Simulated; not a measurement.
# Phonons of CaCd (Pm-3m) against volume

Does CaCd (Pm-3m) expand much on heating, by its phonons?

Method: DFT PBEsol, scalar-relativistic, plane waves, PAW; PAW set soft_1.

## (1) Set-up

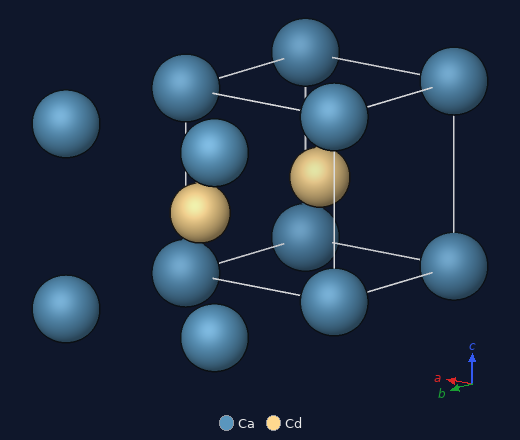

The cell as given, from a free direction (calcium blue, cadmium orange). 1×2×1 cells are drawn. Some periodic images of atoms are drawn too.

Structure file:

```cif
data_structure
_symmetry_space_group_name_H-M 'P 1'
_symmetry_Int_Tables_number 1
_cell_length_a 3.7696
_cell_length_b 3.7696
_cell_length_c 3.7696
_cell_angle_alpha 90.000
_cell_angle_beta 90.000
_cell_angle_gamma 90.000
_cell_volume 53.57
loop_
_atom_site_label
_atom_site_type_symbol
_atom_site_fract_x
_atom_site_fract_y
_atom_site_fract_z
_atom_site_occupancy
Ca1 Ca 0.00000 0.00000 0.00000 1
Cd2 Cd 0.50000 0.50000 0.50000 1
```

## (2) Response at finite wavevector

The cell comes from relaxations at this level that are not shown. Stability and thermal properties need the whole zone. Linear response on a 4×4×4 q mesh gives force constants as far as a supercell of that size would.

File input.yaml:

```yaml
crystal:
  lattice:
    - [3.7695974723, 0.0, 0.0]
    - [0.0, 3.7695974723, 0.0]
    - [0.0, 0.0, 3.7695974723]
  atoms:
    - { symbol: Ca, position: [0.0, 0.0, 0.0] }
    - { symbol: Cd, position: [0.5, 0.5, 0.5] }
kpoints:
  mp_grid: { grid: [12, 12, 12] }
hamiltonian:
  xc: pbesol
  pseudopotentials: { kind: paw, paw: { folder: soft_1 }, xc_functional: pbe }
scf:
  occupations: { method: methfessel_paxton, width: 0.2 }
output:
  eigenvalues: true
phonons:
  method: dfpt
  qmesh: [4, 4, 4]
  temperatures: { t_max: 1000, t_step: 50 }
  qpath:
    path:
      - [[0.0, 0.0, 0.0], [0.0, 0.5, 0.0], [0.5, 0.5, 0.0], [0.0, 0.0, 0.0], [0.5, 0.5, 0.5], [0.0, 0.5, 0.0]]
      - [[0.5, 0.5, 0.5], [0.5, 0.5, 0.0]]
    npoints: 10
```

Run with:

```bash
> dft run input.yaml --threads 4 --pin off --max-ram 10240MiB --backend cpu --events-out ev --progress --plain --runs-dir out
```

Numbers of over 12 decimals in the logs are rounded to 6 here.

Log:

```text
Engine: dft, aarch64-unknown-linux-gnu
Pseudopotentials: kind: paw
Pseudopotential: Ca, paw, valence charge 10, recommended cutoff 420 eV (normal), soft_1/Ca.paw
Pseudopotential: Cd, paw, valence charge 20, recommended cutoff 420 eV (normal), soft_1/Cd.paw
Functional definition: PBEsol
  exchange = pbesol_x
  correlation = pbesol_c
Crystal: 2 atoms, lattice volume = 53.565 Å³
Basis set: ecut = 420 eV, 1021 PW (Γ), exchange–correlation on 54×54×54 points (8 copies of the dense FFT grid, shifted against one another)
Bands: 19, of which v1, the nominal top of the filled ones, is band 15 counted from 1 (14 counted from 0)
Symmetry: 48 space group operations
k-points: 84 of 1728
Non-local potential: Ca, projectors of the file, l = 0: 3, l = 1: 2, l = 2: 2
Non-local potential: Cd, projectors of the file, l = 0: 3, l = 1: 2, l = 2: 2, l = 3: 1
PAW form: soft (Blöchl's): semilocal exchange-correlation on the pseudo side does not see the compensation charge
PAW frozen core: Ca, regenerated for the run's functional, and the local potential with it (the file was generated under x = pbe(κ = 0.804, μ = 0.219515), c = pbe(β = 0.066725))
PAW frozen core: Cd, regenerated for the run's functional, and the local potential with it (the file was generated under x = pbe(κ = 0.804, μ = 0.219515), c = pbe(β = 0.066725))
PAW one-centre angular grid: Ca, 110 points (default); XC on 64 Gauss nodes
PAW one-centre angular grid: Cd, 590 points (default); XC on 64 Gauss nodes
Initial density: superposition of atomic densities (chi_scale 0.1, normalization cell, long waves kept (reshape's long-wave potential 0.00 eV rms))
Initial wavefunctions: pseudopotential atomic-orbital guess
Functional: x = pbesol(κ = 0.804, μ = 0.123457), c = pbesol(β = 0.046)
SCF iter   1: F=—  HF=-9980.023295 eV  |F-HF|=—  |Δ(HF+E_count)|=         —  Δρ=7.16e-2  dr2=4.51e0  ethr=3.10e-3  ⟨swp⟩=5.7  Hψ=7867  notcnv=0
preconditioner: auto → Kerker (q_TF=auto, 2.477 Å⁻¹)  [metal: Δε(μ)=0.022 eV  Ē_g=6.427 eV  σ=0.200 eV  W_gap=0.09  n_scr=18 (ndim 8)  ℏωp=19.0 eV  f_vac=0.000  D(μ)=1.65/eV (n_scr^D=18)]
SCF iter   2: F=—  HF=-9978.865299 eV  |F-HF|=—  |Δ(HF+E_count)|=    1.16e0  S|Δr|=    0.00e0  Δρ=2.39e-2  dr2=7.02e-1  ethr=3.10e-3  ⟨swp⟩=2.2  Hψ=3817  notcnv=0
SCF iter   3: F=—  HF=-9978.639629 eV  |F-HF|=—  |Δ(HF+E_count)|=   2.26e-1  S|Δr|=    0.00e0  Δρ=1.11e-2  dr2=1.58e-1  ethr=2.34e-3  ⟨swp⟩=2.0  Hψ=2546  notcnv=0  defer=1
SCF iter   4: F=—  HF=-9978.582001 eV  |F-HF|=—  |Δ(HF+E_count)|=   5.76e-2  S|Δr|=    0.00e0  Δρ=3.13e-3  dr2=6.43e-3  ethr=5.28e-4  ⟨swp⟩=2.0  Hψ=2506  notcnv=0  defer=1
SCF iter   5: F=—  HF=-9978.580191 eV  |F-HF|=—  |Δ(HF+E_count)|=   1.81e-3  S|Δr|=    0.00e0  Δρ=7.64e-4  dr2=3.17e-4  ethr=2.14e-5  ⟨swp⟩=1.9  Hψ=2725  notcnv=0  defer=2
SCF iter   6: F=—  HF=-9978.580221 eV  |F-HF|=—  |Δ(HF+E_count)|=   2.96e-5  S|Δr|=    0.00e0  Δρ=2.18e-4  dr2=3.40e-5  ethr=1.06e-6  ⟨swp⟩=2.1  Hψ=2833  notcnv=0  defer=2
SCF iter   7: F=—  HF=-9978.580218 eV  |F-HF|=—  |Δ(HF+E_count)|=   3.40e-6  S|Δr|=    0.00e0  Δρ=3.87e-5  dr2=8.52e-7  ethr=1.13e-7  ⟨swp⟩=2.7  Hψ=2309  notcnv=0  defer=2
SCF iter   8: F=—  HF=-9978.580221 eV  |F-HF|=—  |Δ(HF+E_count)|=   3.28e-6  S|Δr|=    0.00e0  Δρ=6.72e-6  dr2=3.18e-8  ethr=2.84e-9  ⟨swp⟩=2.0  Hψ=1788  notcnv=0  defer=2
SCF iter   9: F=—  HF=-9978.580221 eV  |F-HF|=—  |Δ(HF+E_count)|=   2.75e-9  S|Δr|=    0.00e0  Δρ=7.86e-7  dr2=1.97e-10  ethr=1.06e-10  ⟨swp⟩=2.1  Hψ=2211  notcnv=0  defer=2
SCF iter  10: F=-9978.580221 eV  HF=-9978.580221 eV  |F-HF|=0.00e0  |Δ(HF+E_count)|=  1.86e-10  S|Δr|=    0.00e0  Δρ=1.28e-7  dr2=5.63e-12  ethr=1.00e-12  ⟨swp⟩=5.7  Hψ=6858  notcnv=0
SCF 1 converged in 10 iterations: F = -9978.580221 eV  dr2 = 5.63e-12
  greatest PAW one-centre occupation: 1.000 electrons in one spin orbital (limit 2), on the Cd atom at site 1 (counted from 0), in its partial waves of l = 0
Initial density: read from a saved state, or passed on in memory by an earlier SCF of this step, an earlier step, the calling program or the single point that the run made first
iter 1 solved again at ethr=3.14e-8 eV; its pass at ethr=3.10e-3 eV (dr2=9.41e-6 eV) is discarded
SCF iter   1: F=—  HF=-9978.580219 eV  |F-HF|=—  |Δ(HF+E_count)|=         —  Δρ=3.01e-7  dr2=3.34e-11  ethr=3.14e-8  ⟨swp⟩=3.1  Hψ=12137  notcnv=0
eigensolver tolerance schedule: the retry pair's looser diagonalisation over-reported the residual by 281523.11 of it (diagonalisation noise at an unbounded share of the residual, at the tolerance the schedule requests for it); recorded, not acted on — ethr = c·dr2/N_el stays at c = 1.0e-1
preconditioner: auto → Kerker (q_TF=auto, 2.477 Å⁻¹)  [metal: Δε(μ)=0.004 eV  Ē_g=13.806 eV  σ=0.200 eV  W_gap=0.02  n_scr=18 (ndim 8)  ℏωp=22.7 eV  f_vac=0.000  D(μ)=1.26/eV (n_scr^D=6)]
SCF iter   2: F=—  HF=-9978.580221 eV  |F-HF|=—  |Δ(HF+E_count)|=   1.34e-6  S|Δr|=    0.00e0  Δρ=1.04e-7  dr2=4.27e-12  ethr=1.00e-12  ⟨swp⟩=2.9  Hψ=7118  notcnv=0
SCF iter   3: F=-9978.580221 eV  HF=-9978.580221 eV  |F-HF|=1.82e-12  |Δ(HF+E_count)|=  1.82e-12  S|Δr|=    0.00e0  Δρ=6.44e-8  dr2=1.73e-12  ethr=1.00e-12  ⟨swp⟩=1.0  Hψ=3528  notcnv=0
SCF 2 converged in 3 iterations: F = -9978.580221 eV  dr2 = 1.73e-12
phonons: the bands overlap, so this run is a metal and interpolates without the dipole-dipole term. If the crystal is really an insulator or semiconductor, its LO-TO splitting is missing
NSCF: frozen V_eff on 84 k-points
NSCF: frozen V_eff on 196 k-points
DFPT response loops at q = (0, 0, 0) (fractional): preconditioner auto → Kerker (q_TF=auto, 2.477 Å⁻¹) (partly filled bands, converged f_vac=0.000); β = 1.00, the filter's whole step (`scf.mixing.beta` (0.50) is not read by the response loops under this deck's `scf.mixing.preconditioner`; to damp them name `kerker` or `kerker_dos`, under which they read `scf.mixing.beta`, and type it under 1.00, their step now; both keys bind the ground state too); Broyden in place of MSR1
NSCF: frozen V_eff on 1176 k-points
DFPT response loops at q = (0, 0, 0.25) (fractional): mixed as the last ones told, above
NSCF: frozen V_eff on 686 k-points
DFPT response loops at q = (0, 0, -0.5) (fractional): mixed as the last ones told, above
NSCF: frozen V_eff on 2016 k-points
DFPT response loops at q = (0, 0.25, 0.25) (fractional): mixed as the last ones told, above
NSCF: frozen V_eff on 1176 k-points
DFPT response loops at q = (0, 0.25, -0.5) (fractional): mixed as the last ones told, above
NSCF: frozen V_eff on 686 k-points
DFPT response loops at q = (0, -0.5, -0.5) (fractional): mixed as the last ones told, above
NSCF: frozen V_eff on 1872 k-points
DFPT response loops at q = (0.25, 0.25, 0.25) (fractional): mixed as the last ones told, above
NSCF: frozen V_eff on 2016 k-points
DFPT response loops at q = (0.25, 0.25, -0.5) (fractional): mixed as the last ones told, above
NSCF: frozen V_eff on 1176 k-points
DFPT response loops at q = (0.25, -0.5, -0.5) (fractional): mixed as the last ones told, above
NSCF: frozen V_eff on 392 k-points
DFPT response loops at q = (-0.5, -0.5, -0.5) (fractional): mixed as the last ones told, above
SCF converged after 10 iterations
Stability not checked: this state was not tested for a lower state beside it, because cold or Methfessel-Paxton smearing, or corrected tetrahedra, fill the levels in a way that the test cannot read (fill_not_monotonic; see scf.lower_state_search)
Free energy (F): -9978.580221 eV
Harris-Foulkes:  -9978.580221 eV  (|F-HF|=0.00e0)
Internal energy: -9978.580528 eV  (E = F + TS)
E sigma→0 (E₀):  -9978.580298 eV
Entropy (-TS):   0.000307 eV (0.153 meV/atom)
Fermi energy:    9.737834 eV
--- Per-component energies (eV) ---
  E_band       = -604.688361
  E_kinetic    = 695.007798
  E_local      = -4288.017491  (includes V_loc(G=0)·N_el)
  E_nonlocal   = 211.350474
  E_hartree    = 1878.463050
  E_xc         = -282.636112
  E_vxc        = -354.401524  (∫ρ·V_xc dr)
  E_paw        = -4870.961173  (= ΣΔE_a)
  E_vpaw       = -625.554059  (= ΣTr[D̂ρ^β])
  E_aug_tail   = 0.000310  (compensation charges beyond the density's cutoff)
  E_ewald      = -3322.248139
  E_core_change = 0.460755  (= ΣΔE_core)
  E_smearing   = 0.000307  (= −TS)
  E_closure    = -0.000000  (closes the sum)
  Σ components = -9978.580221   (vs F -9978.580221, Δ=0.00e0)
--- Band table (eV; the first three rows and the last of 84) ---
  k-point 0: bands = [... 11 lower, 1.2941, 1.2941, 3.3525, 11.2649, 11.2649, 14.1307, 14.1307, 14.1307]
  k-point 1: bands = [... 11 lower, 1.2893, 1.2953, 3.4366, 11.1186, 11.2795, 13.5476, 13.5476, 13.8991]
  k-point 2: bands = [... 11 lower, 1.2763, 1.2986, 3.6877, 10.5758, 11.3204, 13.0427, 13.0427, 13.6489]
  k-point 83: bands = [... 11 lower, 1.4748, 1.4748, 9.0981, 9.0981, 9.0981, 9.8246, 14.1264, 14.1264]
--- Phonons (Γ-DFPT): 2 representative perturbations + reference (Σ response iterations 7) ---
  ASR residual: 1.587e-5 → 0.000e0 eV/Å²; symmetrization residual: 7.502e-6 eV/Å²
  ASR residual per site (eV/Å²): 1.59e-5 9.55e-7
  Γ frequencies (cm⁻¹): 0.00 0.00 0.00 149.86 149.86 149.86
--- Phonons (arbitrary-q DFPT): 10 irreducible q on the 4×4×4 mesh ---
  q = [0.0000, 0.0000, 0.0000] (star 1, of the zone-centre solve; hermiticity 6.15e-6, symmetrization 4.97e-12): -0.00 0.00 0.00 149.86 149.86 149.86
  q = [0.0000, 0.0000, 0.2500] (star 6, 4 solved perturbations in 1848 linear systems a pass and spin channel, the states on 588 of 1728 k-point pairs; hermiticity 3.43e-6, symmetrization 5.45e-13): 52.92 52.92 58.35 142.79 142.79 156.63
  q = [0.0000, 0.0000, -0.5000] (star 3, 4 solved perturbations in 1078 linear systems a pass and spin channel, the states on 343 of 1728 k-point pairs; hermiticity 1.67e-13, symmetrization 3.82e-12): 65.56 79.99 79.99 133.09 133.09 170.74
  q = [0.0000, 0.2500, 0.2500] (star 12, 4 solved perturbations in 3108 linear systems a pass and spin channel, the states on 1008 of 1728 k-point pairs; hermiticity 3.11e-6, symmetrization 5.44e-13): 35.57 67.31 75.58 135.88 155.19 163.82
  q = [0.0000, 0.2500, -0.5000] (star 12, 6 solved perturbations on 588 of 1728 k-point pairs; hermiticity 2.03e-6, symmetrization 6.77e-14): 45.41 62.60 81.39 126.70 159.83 175.90
  q = [0.0000, -0.5000, -0.5000] (star 3, 4 solved perturbations in 1078 linear systems a pass and spin channel, the states on 343 of 1728 k-point pairs; hermiticity 7.09e-7, symmetrization 1.26e-12): 33.65 33.65 81.49 118.88 180.68 180.68
  q = [0.2500, 0.2500, 0.2500] (star 8, 2 solved perturbations on 936 of 1728 k-point pairs; hermiticity 2.72e-6, symmetrization 2.41e-12): 59.67 59.67 70.52 149.48 162.73 162.73
  q = [0.2500, 0.2500, -0.5000] (star 12, 4 solved perturbations in 3108 linear systems a pass and spin channel, the states on 1008 of 1728 k-point pairs; hermiticity 1.58e-6, symmetrization 7.62e-12): 44.01 64.48 76.05 154.78 160.67 177.53
  q = [0.2500, -0.5000, -0.5000] (star 6, 4 solved perturbations in 1848 linear systems a pass and spin channel, the states on 588 of 1728 k-point pairs; hermiticity 1.18e-6, symmetrization 1.37e-12): 52.69 52.69 75.73 154.19 181.26 181.26
  q = [-0.5000, -0.5000, -0.5000] (star 1, 2 solved perturbations on 196 of 1728 k-point pairs; hermiticity 3.92e-13, symmetrization 1.52e-11): 65.70 65.70 65.70 181.69 181.69 181.69
  sum rule: each row above includes the acoustic sum rule's correction from the zone centre's row sums; it moved no ω² by more than (0.33 cm⁻¹)²
  mesh force constants: q→R imaginary residual 2.50e-18; ASR residual 1.587e-5 → 0.000e0 eV/Å²; symmetrization residual 3.997e-15 eV/Å²
  interpolated dispersion: 62 rows × 6 modes
  density of states and harmonic sums: on the 16×16×16 q-mesh, interpolated from the force constants of a 4×4×4 supercell (no non-analytic term)
  largest difference from the sums on the solved wave vectors: F 1.40e-2 eV, S 1.80e-5 and C_V 3.98e-6 eV/K
  zero-point energy: 0.040502 eV/cell   skipped modes (ω ≤ 0): 3   left out of the sums: 1.22e-4 of the cell's modes: C_V's classical limit lies that fraction below 3 k_B per atom; for a crystal, a wire or a layer, F and S can be off by more, and a phonons.interpolated_qmesh denser along its periods is the remedy for the sampling
```

It took 6.2 min on 4 threads of Arm Neoverse V2, shared host; peak memory 2.4 GiB.

The column dr2 measures how far the density is from self-consistency, as an energy; F and HF (Harris–Foulkes) agree once it is small.

This step gave:

| Item | Value |
| --- | --- |
| volume per atom | 26.78 Å³ |
| gap on the k-mesh | 0 eV |
| sum-rule residual before enforcement | 1.59e-5 eV/Å² |
| lowest frequency on the path | 0 cm⁻¹ |
| point group | m-3m |
| highest frequency on the path or at a solved wavevector | 181.7 cm⁻¹ |
| mean frequency | 108.9 cm⁻¹ |
| Debye temperature (second moment) | 223 K |
| logarithmic mean frequency | 95.6 cm⁻¹ |
| highest optical mode at the zone centre (no LO-TO term) | 149.9 cm⁻¹ |
| lowest optical zone-centre mode | 149.9 cm⁻¹ |
| lowest mode on the q mesh (acoustic modes at Γ apart) | 33.65 cm⁻¹ |
| zero-point energy per atom | 20.25 meV |
| heat capacity at 300 K | 24.27 J/(mol atoms K) |
| vibrational entropy at 300 K | 44.74 J/(mol atoms K) |
| edges of the widest gap between branches, on path and mesh | 81.6, 118.9 cm⁻¹ |

Frequencies (cm⁻¹) solved at each irreducible wavevector; negative means imaginary. Frequencies by wavevector, by row:

```tsv
q in reciprocal lattice units	star	mode 1	mode 2	mode 3	mode 4	mode 5	mode 6
0 0 0	1	0	0	0	149.9	149.9	149.9
0 0 0.25	6	52.9	52.9	58.4	142.8	142.8	156.6
0 0 -0.5	3	65.6	80	80	133.1	133.1	170.7
0 0.25 0.25	12	35.6	67.3	75.6	135.9	155.2	163.8
0 0.25 -0.5	12	45.4	62.6	81.4	126.7	159.8	175.9
0 -0.5 -0.5	3	33.6	33.6	81.5	118.9	180.7	180.7
0.25 0.25 0.25	8	59.7	59.7	70.5	149.5	162.7	162.7
0.25 0.25 -0.5	12	44	64.5	76	154.8	160.7	177.5
0.25 -0.5 -0.5	6	52.7	52.7	75.7	154.2	181.3	181.3
-0.5 -0.5 -0.5	1	65.7	65.7	65.7	181.7	181.7	181.7
```

Symmetry leaves 10 wavevectors to solve. The lowest mode among them, the acoustic zeros apart, lies at q = (0, -0.5, -0.5) and is real, 33.6 cm⁻¹.

## (3) Relaxing at another volume, volume ratio 0.97

The volume is scaled by 0.97 and held; symmetry leaves nothing to relax, so this is a single point. The modes can then be followed against volume.

input.yaml, the sections that differ from step 2:

```yaml
crystal:
  lattice:
    - [3.7315181267, 0.0, 0.0]
    - [0.0, 3.7315181267, 0.0]
    - [0.0, 0.0, 3.7315181267]
  atoms:
    - { symbol: Ca, position: [0.0, 0.0, 0.0] }
    - { symbol: Cd, position: [0.5, 0.5, 0.5] }
output:
  forces: true
  stress: true
  eigenvalues: true
# kpoints, hamiltonian, scf: as in step 2
# phonons: removed
```

Log:

```text
[...]
Crystal: 2 atoms, lattice volume = 51.959 Å³
Basis set: ecut = 420 eV, 1021 PW (Γ), exchange–correlation on 50×50×50 points (8 copies of the dense FFT grid, shifted against one another)
Bands: 19, of which v1, the nominal top of the filled ones, is band 15 counted from 1 (14 counted from 0)
Symmetry: 48 space group operations
[...]
k-points: 84 of 1728
[...]
--- Band table (eV; the first three rows and the last of 84) ---
  k-point 0: bands = [... 11 lower, 1.6418, 1.6418, 3.6212, 11.6513, 11.6513, 14.6102, 14.6102, 14.6102]
  k-point 1: bands = [... 11 lower, 1.6367, 1.6431, 3.7077, 11.5076, 11.6653, 14.0127, 14.0127, 14.3947]
  k-point 2: bands = [... 11 lower, 1.6229, 1.6467, 3.9663, 10.9706, 11.7045, 13.4880, 13.4880, 14.1371]
  k-point 83: bands = [... 11 lower, 1.8346, 1.8346, 9.4223, 9.4223, 9.4223, 10.3056, 14.6570, 14.6570]
[key lines of the parts left out:]
SCF converged after 8 iterations
Free energy (F): -9978.574503 eV
Fermi energy:    10.114005 eV
P = ⅓ Tr σ = 1.1679 GPa (11.679 kbar)
```

The job ended after 1.2 s (4 threads; peak memory 0.36 GiB).

Numbers from this step:

* pressure: 1.168 GPa
* volume per atom: 25.98 Å³

The run ends at a pressure of 1.17 GPa.

[end of part 1 of 2]

[Logs are printed without paths, hosts, clocks, repeated set-up lines and the standing remarks that a program may print on its own settings, such as how far it seeks lower states.]

[Hosts, paths, dates, database ids (printed as entryN), source tags and the programs' standing remarks are cut or masked in the printed files.]
